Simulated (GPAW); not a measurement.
# The band structure of KBr

KBr, cubic, space group Fm3̄m (No. 225), with a = 6.600 Å. The plot shows bands computed with PBE in GPAW (a plane-wave cutoff of 450 eV). Dots are the computed points. Zero is the top of the valence band.

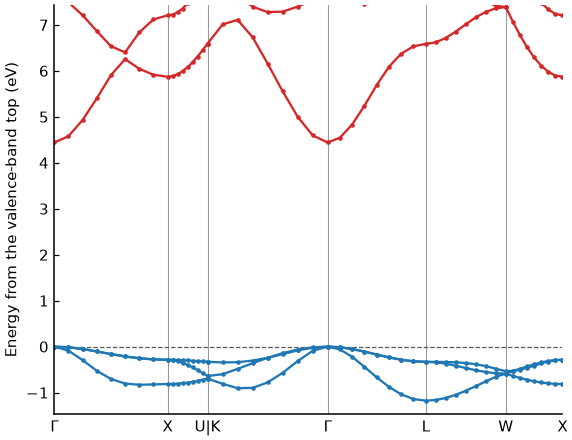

Both band edges lie at Γ on this path. The smallest gap on the path, 4.44 eV, is a vertical one to within 0.01 eV. The uppermost set of filled bands, three in number, spans 1.2 eV on these lines. Gaps from PBE tend to fall short of measured ones, often by a third or more. The run leaves out spin–orbit coupling, which splits some of these bands by up to a few tenths of an eV.

```
point  highest filled (eV)  lowest empty (eV)  difference (eV)
    Γ                 0.00               4.44             4.44
    X                −0.29               5.87             6.16
    U                −0.33               6.59             6.92
    K                −0.33               6.59             6.92
    L                −0.33               6.59             6.92
    W                −0.53               7.39             7.92
```

Measured cost of this study's runs, whether or not they are used above (GPAW, PBE, KBr, 2 atoms, cutoff 450 eV), all on 4 MPI ranks of Arm Neoverse V1, shared host:

| run | k-mesh | wall time |
| --- | --- | --- |
| SCF | 6×6×6 | 7.4 s |
| bands | – | 10 s |

Each time is that of one step. Some steps read the files of earlier runs, which need not all be listed here.
